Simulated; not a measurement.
Run report: HBr, single-point calculation

HBr, computed with RKS r2SCAN0-D4/def2-TZVPP.

The geometry comes from this level: PBE0-D4/def2-TZVP.

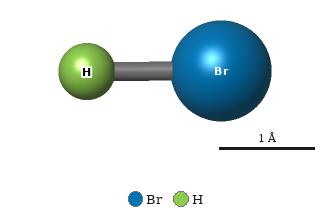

The structure (ball-and-stick view, seen on its broad side).

**The input**
```yaml
crystal:
  periodic: [false, false, false]
  atoms:
    - {symbol: Br, position_ang: [-0.576800, 1.036003, 2.970725]}
    - {symbol: H, position_ang: [0.066174, 0.800389, 1.726148]}
basis:
  gaussian: {orbitals: def2-TZVPP}
hamiltonian: {xc: {name: r2SCAN0}, dispersion: d4}
```

Run on 4 threads of Arm Neoverse V2, 23 GiB of memory available, shared host.

Run as:
```bash
dft run in.yaml --threads 4 --pin off --events-out ev --progress --plain --max-ram 9574MiB
```

**What the program printed**
```
Functional definition: r2SCAN0
  name "r2SCAN0"
  cite "Bursch, Neugebauer, Ehlert & Grimme, J. Chem. Phys. 156, 134105 (2022) doi:10.1063/5.0086040"
  cite "Furness, Kaplan, Ning, Perdew & Sun, J. Phys. Chem. Lett. 11, 8208 (2020) doi:10.1021/acs.jpclett.0c02405"
  cite "Furness, Kaplan, Ning, Perdew & Sun, J. Phys. Chem. Lett. 11, 9248 (2020) doi:10.1021/acs.jpclett.0c03077"
  parent r2scan
  parameter a = 0.25
  parameter k0 = 0.174
  parameter k1 = 0.065
  parameter a1 = 4.9479
  exchange = (1 - a)*r2scan_x(k0 = k0, k1 = k1, a1 = a1) + a*exact_x
  correlation = r2scan_c
472 factors; their error is unknown
mean field evaluation 1: about -70061.7146 eV, gradient 5.9e0 eV
mean field evaluation 2: about -70061.7797 eV, gradient 3.8e0 eV
mean field evaluation 4: about -70061.8139 eV, gradient 6.3e-2 eV
mean field evaluation 8: about -70062.2526 eV, gradient 2.0e-3 eV
mean field -70062.25259357 eV, -2574.7402929131 hartree, gradient 7.3e-6 eV, S^2 0.000000; 0 other end points of the search recorded, 0 dependent functions left out
reference -70062.25259845 eV, -2574.7402930927 hartree; 18, 18 occupied and 44, 44 virtual orbitals, 472 factors
Total energy: -70062.25431330 eV, -2574.7403561122 hartree
```

**Summary**

```csv
quantity,value
outcome,converged
total energy,−70062.2543 eV
mean-field energy,−70062.2526 eV
dispersion energy,−0.0017 eV
SCF solution under orbital rotations,stable
peak memory,0.44 GiB
```

The r2SCAN0-D4/def2-TZVPP run behind this (2 atoms in its input) took 0.5 s of wall time on 4 threads of Arm Neoverse V2. The machine was shared, and the program was a development build.
